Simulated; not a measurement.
# Charge states of V_S in ZnS

An S vacancy (V_S) in ZnS (F4̄3m), in a supercell of 54 atoms. The total energies were computed with PBE. Formation energies are given with chemical potentials of the pure elements. For S this is the S-rich limit, where the defect costs the most; under Zn-rich conditions every energy is 1.66 eV lower. Each straight piece belongs to one charge state, whose charge is the slope; dots mark the transition levels.

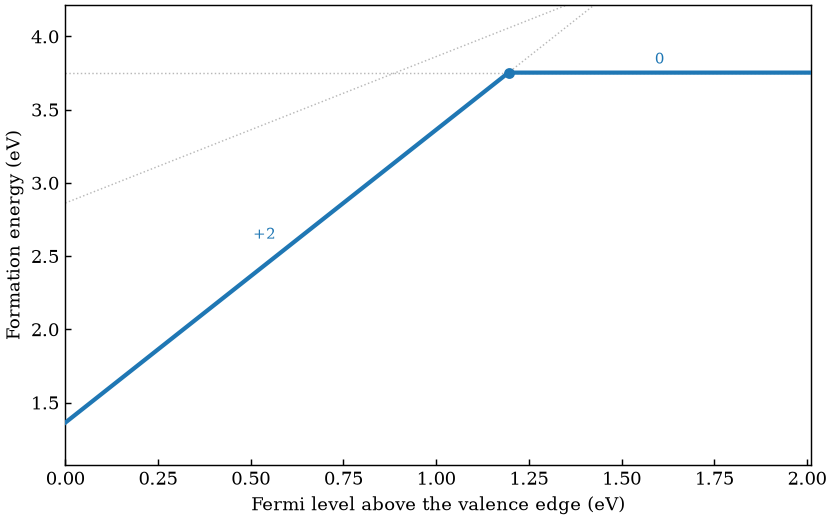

## Exercises

1. Which charge state is the lowest with the Fermi level 1.6 eV above the valence edge, and what does the defect cost there?
2. Where is the level ε(+2/0)?

## Answers

1. 0, at 3.75 eV.
2. 1.19 eV above the valence edge, which is 0.82 eV below the conduction edge.

Charge states from +2 to 0 were run. The corrections for finite cell size reach 0.34 eV. PBE gives a gap of 2.01 eV, probably less than the measured one, and it can misplace deep levels by several tenths of an eV.

Wall times in the study that this comes from, which may hold more runs than are used here, all on 4 threads of Arm Neoverse V1, shared host:

| run | level | formula | atoms | charge | k-mesh | cutoff | runs | wall time |
| --- | --- | --- | --- | --- | --- | --- | --- | --- |
| relaxation of atoms | PBE | Zn27S26 | 53 | 0 | 1×1×1 | 420 eV | 1 | 43 s |
| relaxation of atoms | PBE, spin-polarised | Zn27S26 | 53 | +1 | 1×1×1 | 420 eV | 1 | 84 s |
| relaxation of atoms | PBE | Zn27S26 | 53 | +2 | 1×1×1 | 420 eV | 1 | 53 s |
| SCF | PBE | ZnS | 54 | 0 | 1×1×1 | 420 eV | 1 | 15 s |
| SCF and bands | PBE | ZnS | 2 | 0 | 9×9×9 | 420 eV | 2 | 1.4 s each |
| SCF, from a saved state | PBE | Zn27S26 | 53 | 0 | 2×2×2 | 420 eV | 3 | 1.9 to 2.8 min each |
| SCF and fields at the nuclei, from a saved state | PBE, spin-polarised | Zn27S26 | 53 | +1 | 2×2×2 | 420 eV | 1 | 5.1 min |
| SCF, from a saved state | PBE | Zn27S26 | 53 | +2 | 2×2×2 | 420 eV | 1 | 2.2 min |
| SCF | PBE | ZnS | 54 | 0 | 2×2×2 | 420 eV | 1 | 66 s |
| place-levels (post-processing) | PBE | Zn27S26 | 53 | 0 | – | – | 1 | 0.37 s |

Each time is that of one step. Some steps read the files of earlier runs, which need not all be listed here.
